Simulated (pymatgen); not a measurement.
# KMn₄O₈: X-ray and neutron lines compared

KMn₄O₈, tetragonal, space group I4/m (No. 87), with a = 9.776 Å and c = 2.915 Å (computed by DFT). The two patterns below are simulations from the same structure, for Cu Kα radiation (1.5418 Å) and neutrons of 1.225 Å (without magnetic scattering). The axis d doesn’t depend on the wavelength, so lines of the same planes stand at the same place.

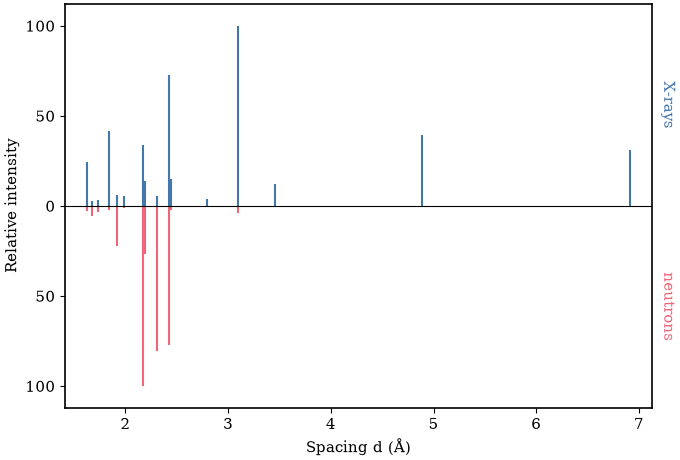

In the range that both cover, (130) (d = 3.091 Å) is the strongest line with X-rays and (301) (d = 2.173 Å) with neutrons. (330) goes from 5 % with X-rays to 81 % with neutrons. (130) goes from 100 % with X-rays to 4 % with neutrons. X-rays scatter from electrons, so Mn with 25 of them outweighs O with 8, and the atoms' scattering falls off towards small d. Neutrons scatter from nuclei, without such a fall-off, and with scattering lengths that have nothing to do with the number of electrons: −3.7 fm for Mn, 3.7 fm for K and 5.8 fm for O. The negative sign of Mn means a phase opposite to that of the other nuclei. The X-ray pattern was computed with the atoms at rest, the neutron pattern with B factors of 0.5 to 0.7 Å². Both patterns are scaled to their strongest line in the range shown; lines under about 2 % are missing. Whether KMn₄O₈ takes this structure at room conditions isn't tested here.

Wall times of the underlying runs (pymatgen, KMn4O8), all on 1 thread of Arm Neoverse N1, shared host:

| run | wall time |
| --- | --- |
| X-ray powder pattern | 3.1 s |
| neutron powder pattern | 3 s |
